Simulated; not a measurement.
Consider EuSi2Ni2, space group I4/mmm.

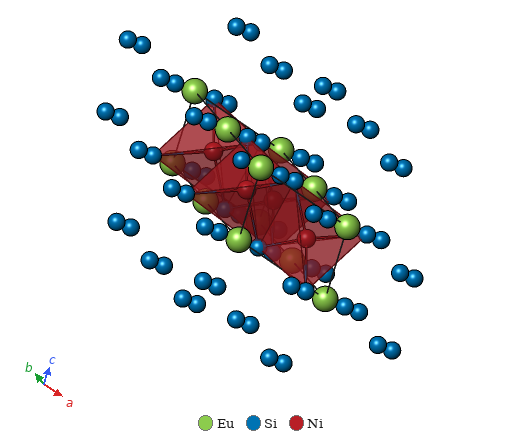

The structure (europium green, silicon blue, nickel red). Some periodic images of atoms are drawn too.

```cif
data_structure
_symmetry_space_group_name_H-M 'P 1'
_symmetry_Int_Tables_number 1
_cell_length_a 5.6292
_cell_length_b 11.2583
_cell_length_c 5.6292
_cell_angle_alpha 138.252
_cell_angle_beta 138.252
_cell_angle_gamma 60.517
_cell_volume 156.49
loop_
_atom_site_label
_atom_site_type_symbol
_atom_site_fract_x
_atom_site_fract_y
_atom_site_fract_z
_atom_site_occupancy
Eu1 Eu 0.00000 0.00000 0.00000 1
Eu2 Eu 0.00000 0.50000 0.00000 1
Si3 Si 0.63325 0.31662 0.00000 1
Si4 Si 0.63325 0.81662 0.00000 1
Si5 Si 0.36675 0.18338 0.00000 1
Si6 Si 0.36675 0.68338 0.00000 1
Ni7 Ni 0.25000 0.37500 0.50000 1
Ni8 Ni 0.25000 0.87500 0.50000 1
Ni9 Ni 0.75000 0.12500 0.50000 1
Ni10 Ni 0.75000 0.62500 0.50000 1
```

Computed with an electronic-structure code: LDA with U = 6 eV on Eu f; plane-wave spin-polarised DFT, collinear, default PAW files, self-consistent single point. Settings: cutoff 420 eV, 14×7×14 k-mesh, Fermi-Dirac occupations, smearing width 0.1 eV, search for lower states off, initial order antiferro q=(0,1/2,0) +-+--+, supercell matrix ([1, 0, 0], [0, 2, 0], [0, 0, 1]), start orbitals atoms, PAW set soft 2, starting moments 7 -7 0 0 0 0 1 -1 -1 1 μB. Functional: LDA with U = 6 eV on Eu f. The cell is a computed entry of a database, at its computed volume; whether it is the phase that this substance takes at low temperature was not checked, so the results belong to this structure alone. The program's own search for lower states was off in the run that this rests on. The 4f shell is half filled, so it carries no orbital moment to first order.

**Question.** Give the site moment at this level of theory.

By Hund's rule a half-filled 4f shell holds seven parallel spins, so Eu carries about 7 μB. Opposed moments of equal size cancel, so the cell has no net moment. Symmetry leaves 3 kinds of site among the 10 atoms, and equivalent atoms carry values of equal size. Of the site moment by atom, the largest in size is 6.82 μB, on Eu1.

Site moment by atom:

```csv
atom,site moment (μB)
Eu1,6.82
Eu2,-6.82
Si3,0.00
Si4,0.00
Si5,0.00
Si6,0.00
Ni7,-0.01
Ni8,0.01
Ni9,0.01
Ni10,-0.01
```

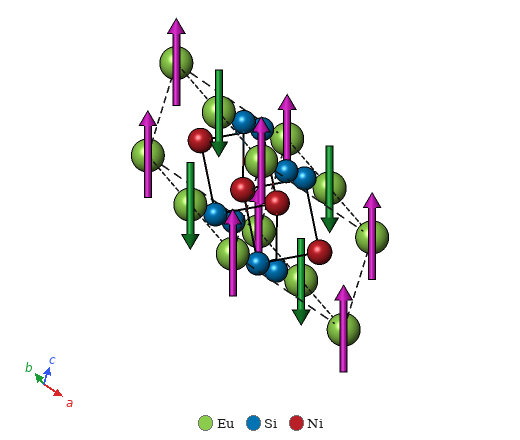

Site moment as arrows, the longest 6.82 μB. Up and down stand for the sign. Arrows give size and sign along the axis of quantisation, drawn up and down the page. The two directions have two colours.

Run time: 3.1 min on 4 threads of Arm Neoverse V1, shared host (SCF, LDA+U, spin-polarised, EuSi2Ni2, 10 atoms, k-mesh 14×7×14, cutoff 420 eV).

[Logs and program files are shortened in this print: banners, set-up blocks, solver, clock and traceback lines can be left out without a mark of their own.]

[Logs are printed without paths, hosts, clocks, repeated set-up lines and the standing remarks that a program may print on its own settings, such as how far it seeks lower states.]

[Hosts, paths, dates, database ids (printed as entryN), source tags and the programs' standing remarks are cut or masked in the printed files.]

[Where a cell is said to come from a database of computed structures, the database is the Materials Project.]
